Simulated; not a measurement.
# Magnetic couplings in SrFeO₃

SrFeO₃ (space group Pm3̄m, No. 221); a = 3.829 Å. The couplings belong to the ferromagnetic state, computed with PBE+U (a plane-wave cutoff of 420 eV and 6 × 6 × 6 k-points), with U = 4.5 eV on Fe d; the moments are 3.43 μB on Fe, counted near the atoms alone. They come from small turns of the moments, whose directions were held while everything else could respond. J is defined by E = −Σ J(ij) e(i)·e(j), with unit vectors along the moments and each pair counted twice, so positive values favour parallel moments.

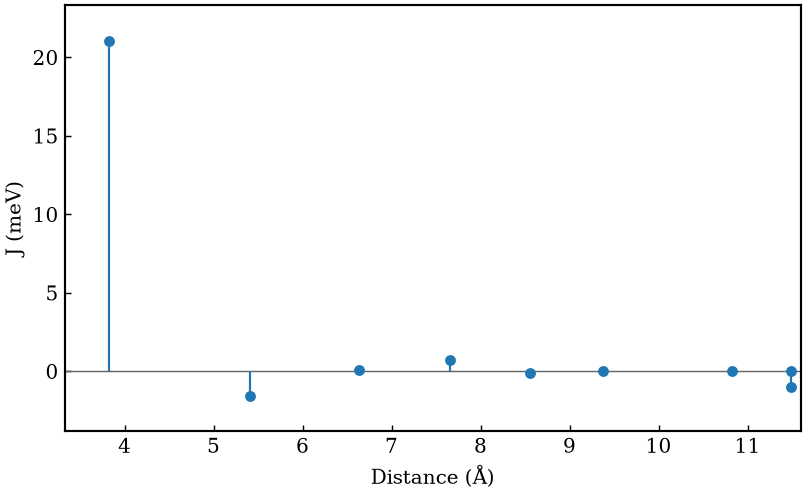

The strongest coupling, 21.1 meV, joins Fe–Fe pairs 3.83 Å apart (6 neighbours) and favours parallel moments. The next strongest, −1.56 meV at 5.41 Å, favours antiparallel moments. No pair farther apart than 3.83 Å has more than a tenth of the largest coupling (pairs were taken out to 11.5 Å). Not all pairs are satisfied: 17 % of the summed |J| works against the order that the crystal takes in this run. As a check, the couplings were set against total energies of other collinear orders: the costliest of the three lies 278.1 meV a magnetic atom above this state in self-consistent runs, and 237.9 meV by the couplings. The real crystal takes a spiral order below about 130 K (arXiv:2409.10214); these couplings favour a collinear order instead. The cell is a computed one from the Materials Project, not a measured one.

What the underlying runs cost (PBE+U, spin-polarised, SrFeO3, cutoff 420 eV), all on 4 threads of Intel Xeon 6975P-C (Granite Rapids), shared host:

| run | atoms | k-mesh | wall time |
| --- | --- | --- | --- |
| SCF | 10 | 6×3×6 | 3.1 s |
| SCF | 10 | 6×6×3 | 2.9 s |
| SCF | 10 | 3×6×6 | 2 s |
| SCF, exchange couplings and bands, from a saved state | 5 | 6×6×6 | 67 s |

Each time is that of one step. Some steps read the files of earlier runs, which need not all be listed here.
